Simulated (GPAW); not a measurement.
# GaAs: electron bands

GaAs, cubic, space group F4̄3m (No. 216), with a = 5.654 Å. The bands below were computed with PBE in GPAW (a plane-wave cutoff of 450 eV). Dots are the computed points. Zero is the top of the valence band.

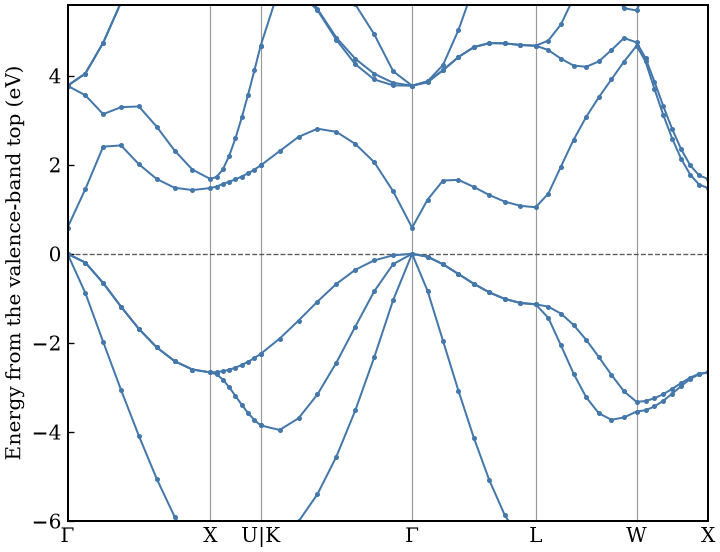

Both band edges lie at Γ on this path. The gap is 0.59 eV and direct on this path, to within 0.01 eV. Gaps from PBE tend to fall short of measured ones, often by a third or more. The run leaves out spin–orbit coupling, which splits some of these bands by up to a few tenths of an eV.

| point | highest filled (eV) | lowest empty (eV) | difference (eV) |
| --- | --- | --- | --- |
| Γ | 0.00 | 0.59 | 0.59 |
| X | −2.66 | 1.48 | 4.14 |
| U | −2.25 | 1.98 | 4.23 |
| K | −2.25 | 1.98 | 4.23 |
| L | −1.13 | 1.05 | 2.18 |
| W | −3.33 | 4.67 | 8.00 |

Wall times in the study that this comes from, which may hold more runs than are used here (GPAW, PBE, GaAs, 2 atoms, cutoff 450 eV), all on 8 MPI ranks of Arm Neoverse V1, shared host:

| run | k-mesh | wall time |
| --- | --- | --- |
| SCF | 8×8×8 | 3.7 s |
| bands | – | 3.5 s |

Each time is that of one step. Some steps read the files of earlier runs, which need not all be listed here.
